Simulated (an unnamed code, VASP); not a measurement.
## Cross-check of GaP between VASP and the unnamed code

One calculation is typed for both programs; each brings its own data sets and cutoff. How far apart do they land?

Method: plane waves, with VASP 6.6.1 beside it; zone-centre phonons at PBEsol with D3(BJ), in the unnamed code.

### 1. Starting point

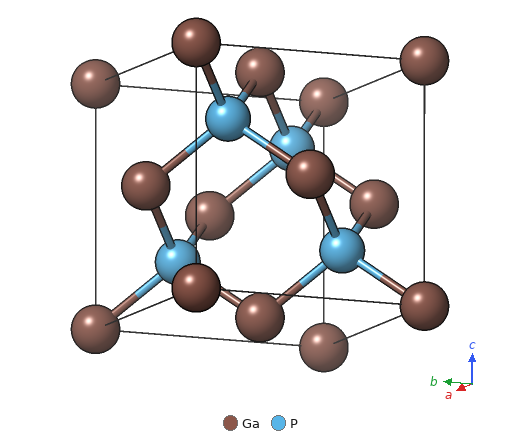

The starting structure, seen from a free direction (gallium brown, phosphorus blue). This picture shows the conventional cell, with its axes. Bonds to atoms that aren't drawn are left out. Some periodic images of atoms are drawn too.

### 2. The unnamed code: zone-centre phonons, PBEsol with D3(BJ)

The unnamed code runs on its default PAW (the set named soft_2) files.

Second derivatives magnify differences that forces hide, and they need a tight electronic threshold.

input.yaml reads:

```yaml
crystal:
  lattice:
    - [0.0, 2.6938574158, 2.6938574158]
    - [2.6938574158, 0.0, 2.6938574158]
    - [2.6938574158, 2.6938574158, 0.0]
  atoms:
    - { symbol: Ga, position: [0.0, 0.0, 0.0] }
    - { symbol: P, position: [0.75, 0.75, 0.75] }
hamiltonian:
  xc: pbesol
  pseudopotentials: { kind: paw }
  dispersion: d3bj
kpoints:
  mp_grid: { grid: [8, 8, 8] }
scf:
  occupations: { method: gaussian, width: 0.03 }
phonons:
  method: dfpt
  qpoints: [[0, 0, 0]]
```

Run with:

```
$ dft run input.yaml --threads 4 --pin off --max-ram 9216MiB --backend cpu --events-out ev --progress --plain --runs-dir out
```

Numbers of over 12 decimals in the logs are rounded to 6 here.

Output:

```text
zone centre: on kpoints.mp_grid the ground state, and the responses unless they are solved on pairs of k-points, stand on 59 of the mesh's 512 k-points, reduced under 8 symmetry operations, with k and −k counted as one. Each operation leaves every solved displacement unchanged or reverses it
Engine: dft, aarch64-unknown-linux-gnu
Pseudopotentials: kind: paw
Pseudopotential: Ga, paw, valence charge 13, recommended cutoff 420 eV (normal), Ga.paw
Pseudopotential: P, paw, valence charge 5, recommended cutoff 420 eV (normal), P.paw
Functional definition: PBEsol
  exchange = pbesol_x
  correlation = pbesol_c
Crystal: 2 atoms, lattice volume = 39.098 Å³
Basis set: ecut = 420 eV, 749 PW (Γ), exchange–correlation on 54×54×54 points (8 copies of the dense FFT grid, shifted against one another)
Bands: 13, of which v1, the nominal top of the filled ones, is band 9 counted from 1 (8 counted from 0)
Symmetry: 24 space group operations
k-points: 59 of 512 (irreducible under 8 space group operations, time reversal used)
Non-local potential: Ga, projectors of the file, l = 0: 2, l = 1: 2, l = 2: 3, l = 3: 1
Non-local potential: P, projectors of the file, l = 0: 2, l = 1: 2, l = 2: 2
PAW form: soft (Blöchl's): semilocal exchange-correlation on the pseudo side does not see the compensation charge
PAW frozen core: Ga, regenerated for the run's functional, and the local potential with it (the file was generated under x = pbe(κ = 0.804, μ = 0.219515), c = pbe(β = 0.066725))
PAW frozen core: P, regenerated for the run's functional, and the local potential with it (the file was generated under x = pbe(κ = 0.804, μ = 0.219515), c = pbe(β = 0.066725))
PAW one-centre angular grid: Ga, 590 points (default); XC on 64 Gauss nodes
PAW one-centre angular grid: P, 110 points (default); XC on 64 Gauss nodes
Initial density: superposition of atomic densities (neutral atoms: chi_scale 0, normalization atom), corrected by the library's trained network
Initial wavefunctions: pseudopotential atomic-orbital guess
Functional: x = pbesol(κ = 0.804, μ = 0.123457), c = pbesol(β = 0.046)
SCF iter   1: F=—  HF=-4484.633694 eV  |F-HF|=—  |Δ(HF+E_count)|=         —  Δρ=4.48e-3  dr2=1.24e-2  ethr=1.77e-3  ⟨swp⟩=6.3  Hψ=5177  notcnv=0
preconditioner: auto → none  [insulator: Δε(μ)=1.379 eV  Ē_g=15.587 eV  σ=0.030 eV  W_gap=1.00  n_scr=14 (ndim 8)  ℏωp=25.2 eV  f_vac=0.009  D(μ)=0.00/eV (n_scr^D=0)  ε∞_Penn≈3.6]
SCF iter   2: F=—  HF=-4484.628812 eV  |F-HF|=—  |Δ(HF+E_count)|=   4.88e-3  Δρ=1.80e-3  dr2=9.21e-4  ethr=6.87e-5  ⟨swp⟩=3.2  Hψ=1793  notcnv=0
SCF iter   3: F=—  HF=-4484.628637 eV  |F-HF|=—  |Δ(HF+E_count)|=   1.76e-4  Δρ=4.96e-4  dr2=1.02e-4  ethr=5.11e-6  ⟨swp⟩=2.0  Hψ=1508  notcnv=0
SCF iter   4: F=—  HF=-4484.628607 eV  |F-HF|=—  |Δ(HF+E_count)|=   2.94e-5  Δρ=2.57e-4  dr2=1.62e-5  ethr=5.66e-7  ⟨swp⟩=2.0  Hψ=1296  notcnv=0
SCF iter   5: F=—  HF=-4484.628615 eV  |F-HF|=—  |Δ(HF+E_count)|=   7.74e-6  Δρ=3.83e-5  dr2=2.90e-7  ethr=9.02e-8  ⟨swp⟩=2.1  Hψ=951  notcnv=0
SCF iter   6: F=—  HF=-4484.628612 eV  |F-HF|=—  |Δ(HF+E_count)|=   3.15e-6  Δρ=8.28e-6  dr2=1.35e-8  ethr=1.61e-9  ⟨swp⟩=2.0  Hψ=1288  notcnv=0
SCF iter   7: F=—  HF=-4484.628612 eV  |F-HF|=—  |Δ(HF+E_count)|=   6.17e-9  Δρ=1.58e-6  dr2=4.29e-10  ethr=7.49e-11  ⟨swp⟩=2.1  Hψ=1267  notcnv=0
SCF iter   8: F=-4484.628612 eV  HF=-4484.628612 eV  |F-HF|=1.82e-12  |Δ(HF+E_count)|=  1.09e-11  Δρ=1.34e-7  dr2=4.34e-12  ethr=1.00e-12  ⟨swp⟩=5.9  Hψ=4847  notcnv=0
SCF 1 converged in 8 iterations: F = -4484.628612 eV  dr2 = 4.34e-12
  greatest PAW one-centre occupation: 0.994 electrons in one spin orbital (limit 2), on the Ga atom at site 0 (counted from 0), in its partial waves of l = 2
DFPT response loops at Γ: preconditioner auto → none (the input reference at scf.mixing.eps_inf says where Resta's filter doesn't serve); β = 0.50; Broyden in place of MSR1
SCF converged after 8 iterations
Free energy (F): -4484.628612 eV
Harris-Foulkes:  -4484.628612 eV  (|F-HF|=1.82e-12)
Internal energy: -4484.628612 eV  (E = F + TS)
E sigma→0 (E₀):  -4484.628612 eV
Fermi energy:    8.162517 eV
--- Per-component energies (eV) ---
  E_band       = -53.841230
  E_kinetic    = 187.215897
  E_local      = -2178.341720  (includes V_loc(G=0)·N_el)
  E_nonlocal   = 460.099553
  E_hartree    = 1007.686322
  E_xc         = -130.249206
  E_vxc        = -119.755583  (∫ρ·V_xc dr)
  E_paw        = -2503.424211  (= ΣΔE_a)
  E_vpaw       = -418.431816  (= ΣTr[D̂ρ^β])
  E_aug_tail   = -0.000124  (compensation charges beyond the density's cutoff)
  E_ewald      = -1327.941714
  E_disp       = -0.582484  (pairwise vdW)
  E_core_change = 0.909074  (= ΣΔE_core)
  E_smearing   = -0.000000  (= −TS)
  E_closure    = -0.000000  (closes the sum)
  Σ components = -4484.628612   (vs F -4484.628612, Δ=0.00e0)
--- Band table (eV; the first three rows and the last of 59) ---
  k-point 0: bands = [... 5 lower, -5.3458, 7.4427, 7.4427, 7.4427, 9.4725, 11.2487, 11.2487, 11.2487]
  k-point 1: bands = [... 5 lower, -5.1326, 5.7816, 7.1959, 7.1959, 10.0057, 11.6174, 11.6174, 11.9138]
  k-point 2: bands = [... 5 lower, -4.5283, 3.4490, 6.7379, 6.7379, 9.6321, 12.1330, 12.1330, 13.8725]
  k-point 58: bands = [... 5 lower, -2.0756, 0.6955, 3.6468, 3.7937, 12.0457, 12.4155, 13.4551, 13.5517]
--- Phonons (Γ-DFPT): 2 representative perturbations + reference, on 59 of 512 k-points (Σ response iterations 6) ---
  k mesh reduced under 8 symmetry operations, with k and −k counted as one. Each operation leaves every solved displacement unchanged or reverses it
  ASR residual: 3.771e-5 → 0.000e0 eV/Å²; symmetrization residual: 2.548e-6 eV/Å²
  pairwise dispersion correction: d3bj (s6 = 1.0, s8 = 2.9491, a1 = 0.4466, a2_bohr = 6.1742), with the weights of each atom's references fixed at the reference crystal's, and the forces and stress that the weights' published response gives there kept as a pressure on the atom's counted neighbours (hamiltonian.dispersion)
  ASR residual per site (eV/Å²): 3.27e-6 3.77e-5
  Γ frequencies (cm⁻¹): 0.00 0.00 0.00 369.56 369.56 369.56
  non-analytic LO–TO correction: not included (Born effective charges unavailable; polar crystals: no LO–TO splitting at Γ)
--- Phonons (arbitrary-q DFPT): 1 explicit q-point ---
  q = [0, 0, 0] (of the zone-centre solve; hermiticity 4.73e-7, symmetrization 1.41e-13): -0.00 0.00 0.00 369.56 369.56 369.56
  sum rule: each row above includes the acoustic sum rule's correction from the zone centre's row sums; it moved no ω² by more than (0.58 cm⁻¹)²
```

Elapsed: 3.5 s, on 4 threads of Arm Neoverse V2, shared host; peak memory 0.4 GiB.

Reading the cycles: dr2 is the Hartree energy of the density residual (eV), the measure of convergence; HF is the Harris–Foulkes estimate of the energy, which meets the free energy F at convergence.

### 3. VASP: zone-centre phonons, PBEsol with D3(BJ)

The same cell, functional, mesh and smearing now go to VASP, with its own data sets and cutoff.

Lines of VASP's logs that name or quote its potential files are left out.

INCAR reads:

```
SYSTEM = GaP
PREC = Accurate
ENCUT = 450
EDIFF = 1E-08
NELM = 100
ISMEAR = 0
SIGMA = 0.03
LREAL = .FALSE.
ALGO = Normal
GGA = PS
IVDW = 12
LORBIT = 11
LWAVE = .FALSE.
LCHARG = .FALSE.
KPAR = 2
IBRION = 6
NFREE = 2
POTIM = 0.015
NSW = 1
ISIF = 2
```

POSCAR reads:

```
GaP
1.0
    0.0000000000      2.6938574158      2.6938574158
    2.6938574158      0.0000000000      2.6938574158
    2.6938574158      2.6938574158      0.0000000000
Ga P
1 1
Direct
    0.0000000000      0.0000000000      0.0000000000
    0.7500000000      0.7500000000      0.7500000000
```

KPOINTS reads:

```
Automatic mesh
0
Gamma
8 8 8
0 0 0
```

PAW data sets: Ga_d and P (PBE family, release 64).

Run with:

```
$ mpirun -np 2 vasp_std
```

Output:

```text
[banner, memory and clock lines left out]
running    2 mpi-ranks, on    1 nodes
 distrk:  each k-point on    1 cores,    2 groups
 distr:  one band on    1 cores,    1 groups

 POSCAR found type information on POSCAR GaP
 POSCAR found :  2 types and       2 ions
|                                                                             |
|               ----> ADVICE to this user running VASP <----                  |
|                                                                             |
|     You enforced a specific xc type in the INCAR file but a different       |
|     [... a line on the potential file left out ...]
|     I HOPE YOU KNOW WHAT YOU ARE DOING!                                     |
|                                                                             |

 LDA part: xc-table for (Slater+PW92), standard interpolation
 POSCAR, INCAR and KPOINTS ok, starting setup
 FFT: planning ... GRIDC
 FFT: planning ... GRID_SOFT
 FFT: planning ... GRID
 WAVECAR not read
 entering main loop
       N       E                     dE             d eps       ncg     rms          rms(c)
DAV:   1     0.743444449813E+02    0.74344E+02   -0.87382E+03   762   0.183E+03
DAV:   2    -0.467719460876E+01   -0.79022E+02   -0.76224E+02   829   0.307E+02
DAV:   3    -0.101200801130E+02   -0.54429E+01   -0.54111E+01   949   0.712E+01
DAV:   4    -0.102097579464E+02   -0.89678E-01   -0.89628E-01   915   0.101E+01
DAV:   5    -0.102116209416E+02   -0.18630E-02   -0.18629E-02   942   0.122E+00    0.429E+00
DAV:   6    -0.995748640865E+01    0.25413E+00   -0.44315E-01  1165   0.145E+01    0.274E+00
DAV:   7    -0.991582420684E+01    0.41662E-01   -0.10692E-01  1032   0.287E+00    0.103E+00
DAV:   8    -0.991288972564E+01    0.29345E-02   -0.13585E-02   894   0.170E+00    0.173E-01
DAV:   9    -0.991301792253E+01   -0.12820E-03   -0.11796E-03  1048   0.614E-01    0.660E-02
DAV:  10    -0.991303455243E+01   -0.16630E-04   -0.73973E-05   900   0.842E-02    0.261E-02
DAV:  11    -0.991305975168E+01   -0.25199E-04   -0.27019E-05   864   0.628E-02    0.415E-03
DAV:  12    -0.991305967492E+01    0.76757E-07   -0.17260E-06   992   0.195E-02    0.426E-03
DAV:  13    -0.991305979791E+01   -0.12299E-06   -0.28421E-07   859   0.466E-03    0.117E-03
DAV:  14    -0.991305976107E+01    0.36842E-07   -0.17879E-08   741   0.171E-03    0.660E-04
DAV:  15    -0.991305974920E+01    0.11870E-07   -0.53429E-09   512   0.556E-04    0.243E-05
DAV:  16    -0.991305974848E+01    0.72396E-09   -0.73019E-10   407   0.300E-04
   1 F= -.10495383E+02 E0= -.10495383E+02  d E =-.134180E-22
[...]
2 F= -.10494185E+02 E0= -.10494185E+02  d E =-.593800E-17
[...]
3 F= -.10494185E+02 E0= -.10494185E+02  d E =-.598838E-17
[...]
4 F= -.10494187E+02 E0= -.10494187E+02  d E =-.602361E-17
 Finite differences progress:
  Degree of freedom:   2/  2
  Displacement:        1/  2
  Total:               3/  4
 bond charge predicted
       N       E                     dE             d eps       ncg     rms          rms(c)
DAV:   1    -0.991025803084E+01    0.16058E-02   -0.29185E-01  2480   0.261E+00    0.185E-01
DAV:   2    -0.991196747195E+01   -0.17094E-02   -0.19433E-02  3301   0.108E+00    0.867E-02
DAV:   3    -0.991187259062E+01    0.94881E-04   -0.42814E-04  3037   0.212E-01    0.359E-02
DAV:   4    -0.991186384660E+01    0.87440E-05   -0.84723E-05  3059   0.102E-01    0.909E-03
DAV:   5    -0.991186347852E+01    0.36808E-06   -0.18085E-05  2685   0.388E-02    0.690E-03
DAV:   6    -0.991186357274E+01   -0.94216E-07   -0.79676E-07  2931   0.854E-03    0.314E-03
DAV:   7    -0.991186355186E+01    0.20878E-07   -0.13584E-07  3050   0.315E-03    0.867E-04
DAV:   8    -0.991186355233E+01   -0.47294E-09   -0.28207E-08  2779   0.132E-03
   5 F= -.10494187E+02 E0= -.10494187E+02  d E =-.600484E-17
 Finite differences progress:
  Degree of freedom:   2/  2
  Displacement:        2/  2
  Total:               4/  4
```

OUTCAR, selected parts (step 3):

```text
ion  position               nearest neighbor table
   1  0.000  0.000  0.000-   2 2.33   2 2.33   2 2.33   2 2.33
   2  0.750  0.750  0.750-   1 2.33   1 2.33   1 2.33   1 2.33

  LATTYP: Found a face centered cubic cell.
 ALAT       =     5.3877148316

 Subroutine GETGRP returns: Found 24 space group operations
 (whereof 24 operations were pure point group operations)

The static configuration has the point symmetry T_d .

 Found     29 irreducible k-points:

   k-points           NKPTS =     29   k-points in BZ     NKDIM =     29   number of bands    NBANDS=     13

   dimension x,y,z NGX =    28 NGY =   28 NGZ =   28
   dimension x,y,z NGXF=    56 NGYF=   56 NGZF=   56

   ENCUT  =  450.0 eV  33.07 Ry    5.75 a.u.   6.59  6.59  6.59*2*pi/ulx,y,z

   NELECT =      18.0000    total number of electrons

 k-points in reciprocal lattice and weights: Automatic mesh
   0.00000000  0.00000000  0.00000000       0.002
   0.12500000  0.00000000  0.00000000       0.016
   0.25000000  0.00000000  0.00000000       0.016
   0.37500000  0.00000000  0.00000000       0.016
   0.50000000  0.00000000  0.00000000       0.008
   0.12500000  0.12500000  0.00000000       0.012
   0.25000000  0.12500000  0.00000000       0.047
   0.37500000  0.12500000  0.00000000       0.047
   0.50000000  0.12500000  0.00000000       0.047
[...]
-0.37500000  0.50000000  0.12500000       0.023
  -0.25000000  0.50000000  0.25000000       0.012

 Edisp (eV)   -0.58232

 average (electrostatic) potential at core
       1 -64.8790       2 -83.0622

 E-fermi :   5.1385

 k-point     1 :       0.0000    0.0000    0.0000
  band No.  band energies     occupation
    ...
      5      -9.5639      2.00000
      6      -7.8623      2.00000
      7       4.8826      2.00000
      8       4.9304      2.00000
      9       4.9760      2.00000
     10       6.9682      0.00000
     11       8.7207      0.00000
     12       8.7455      0.00000
     13       8.7729      0.00000

 k-point     2 :       0.1250    0.0000    0.0000
  band No.  band energies     occupation
    ...
      5      -9.5639      2.00000
      6      -7.6489      2.00000
      7       3.2931      2.00000
      8       4.6394      2.00000
      9       4.7022      2.00000
     10       7.4891      0.00000
     11       9.0955      0.00000
     12       9.1412      0.00000
     13       9.4125      0.00000

 k-point     3 :       0.2500    0.0000    0.0000
  band No.  band energies     occupation
    ...
      5      -9.5623      2.00000
      6      -7.0449      2.00000
      7       0.9591      2.00000
      8       4.1853      2.00000
      9       4.2494      2.00000
     10       7.1090      0.00000
     11       9.5892      0.00000
     12       9.6616      0.00000
     13      11.3760      0.00000

 Edisp (eV)   -0.58232

  Total       0.00073     0.00363     0.00363     0.00000    -0.13008     0.00000
  in kB       0.02972     0.14867     0.14867     0.00000    -5.33058     0.00000
  external pressure =        0.11 kB  Pullay stress =        0.00 kB

  energy-cutoff  :      450.00
  volume of cell :       39.10
      direct lattice vectors                 reciprocal lattice vectors
     0.000000000  2.693857416  2.693857416    -0.185607448  0.185607448  0.185607448
     2.693857416  0.000000000  2.693857416     0.185607448 -0.185607448  0.185607448
     2.693857416  2.693857416  0.000000000     0.185607448  0.185607448 -0.185607448

 POSITION                                       TOTAL-FORCE (eV/Angst)
 -----------------------------------------------------------------------------------
      0.00000      0.00000      0.00000        -0.159541      0.000000      0.000000
      4.02579      4.04079      4.04079         0.159541      0.000000      0.000000
 -----------------------------------------------------------------------------------
    total drift:                               -0.000117     -0.000001     -0.000001

  FREE ENERGIE OF THE ION-ELECTRON SYSTEM (eV)
  ---------------------------------------------------
  free  energy   TOTEN  =       -10.4941866035 eV

  energy  without entropy=      -10.4941866035  energy(sigma->0) =      -10.49418660

 Eigenvectors and eigenvalues of the dynamical matrix
 ----------------------------------------------------

   1 f  =   11.010698 THz    69.182256 2PiTHz  367.277351 cm-1    45.536567 meV
             X         Y         Z           dx          dy          dz
      0.000000  0.000000  0.000000     0.000000    0.554792    0.000000
      4.040786  4.040786  4.040786     0.000000   -0.831989    0.000000

   2 f  =   11.010698 THz    69.182256 2PiTHz  367.277351 cm-1    45.536567 meV
             X         Y         Z           dx          dy          dz
      0.000000  0.000000  0.000000    -0.554792    0.000000    0.000000
      4.040786  4.040786  4.040786     0.831989    0.000000    0.000000

   3 f  =   11.010698 THz    69.182256 2PiTHz  367.277351 cm-1    45.536567 meV
             X         Y         Z           dx          dy          dz
      0.000000  0.000000  0.000000     0.000000    0.000000   -0.554792
      4.040786  4.040786  4.040786     0.000000    0.000000    0.831989

   4 f/i=    0.002368 THz     0.014881 2PiTHz    0.079002 cm-1     0.009795 meV
             X         Y         Z           dx          dy          dz
      0.000000  0.000000  0.000000     0.831989    0.000000    0.000000
      4.040786  4.040786  4.040786     0.554792    0.000000    0.000000

   5 f/i=    0.002368 THz     0.014881 2PiTHz    0.079002 cm-1     0.009795 meV
             X         Y         Z           dx          dy          dz
      0.000000  0.000000  0.000000     0.000000   -0.831989    0.000000
      4.040786  4.040786  4.040786     0.000000   -0.554792    0.000000

   6 f/i=    0.002368 THz     0.014881 2PiTHz    0.079002 cm-1     0.009795 meV
             X         Y         Z           dx          dy          dz
      0.000000  0.000000  0.000000     0.000000    0.000000    0.831989
      4.040786  4.040786  4.040786     0.000000    0.000000    0.554792

 ELASTIC MODULI CONTR FROM IONIC RELAXATION (kBar)
 Direction    XX          YY          ZZ          XY          YZ          ZX
 --------------------------------------------------------------------------------
 XX          -0.0000     -0.0000     -0.0000      0.0000     -0.0000      0.0000
 YY          -0.0000     -0.0000     -0.0000      0.0000      0.0000      0.0000
 ZZ          -0.0000     -0.0000     -0.0000     -0.0000      0.0000      0.0000
 XY           0.0000      0.0000     -0.0000   -289.8466      0.0000      0.0000
 YZ          -0.0000      0.0000      0.0000      0.0000   -289.8466      0.0000
 ZX           0.0000      0.0000      0.0000      0.0000      0.0000   -289.8466
 --------------------------------------------------------------------------------

 total charge
# of ion       s       p       d       tot
------------------------------------------
    1        0.867   0.894  10.020  11.781
    2        1.016   1.530   0.000   2.545
--------------------------------------------------
tot          1.882   2.423  10.020  14.326

[... 3 further parts left out ...]
```

CONTCAR:

```
GaP
   1.00000000000000
     0.0000000000000000    2.6938574158000002    2.6938574158000002
     2.6938574158000002    0.0000000000000000    2.6938574158000002
     2.6938574158000002    2.6938574158000002    0.0000000000000000
  Ga              P
     1     1
Direct
     0.0000000000000000    0.0000000000000000    0.0000000000000000
     0.7527841117187610    0.7472158882812392    0.7472158882812393
```

### 4. Differences

Known differences besides the PAW data sets themselves: the cutoff is 420 eV in the unnamed code and 450 eV in VASP; the unnamed code makes its cores anew for this functional, VASP keeps those of its PBE data sets; VASP leaves aspherical gradient terms in its spheres out (LASPH is not set), the unnamed code keeps them; the unnamed code takes the dispersion share of the force constants at frozen C6 weights, VASP differentiates the full forces; VASP uses finite displacements, the unnamed code perturbation theory. Total energies have different zeros and are not compared.

The two programs side by side:

```csv
quantity,unnamed code,VASP,difference
mode 4 to 6 (cm⁻¹),369.6,367.3,+0.62 %
```

### 5. Outcome

```yaml
difference_in_mode_4_to_6_zone_centre_phonons_pbesol_with_d3_bj: 0.62 %
```

In words: The difference in mode 4 to 6 is 0.62 % (zone-centre phonons, PBEsol with D3(BJ)), within the 3 % picked in this series as the mark of a large difference. Differences of this kind measure data sets and numerical settings, not the functional's error against experiment.

[Lines on the potential files, build, host, timing and source positions are cut from VASP's logs without a mark.]

[Logs are printed without paths, hosts, clocks, repeated set-up lines and the standing remarks that a program may print on its own settings, such as how far it seeks lower states.]

[Hosts, paths, dates, database ids (printed as entryN), source tags and the programs' standing remarks are cut or masked in the printed files.]
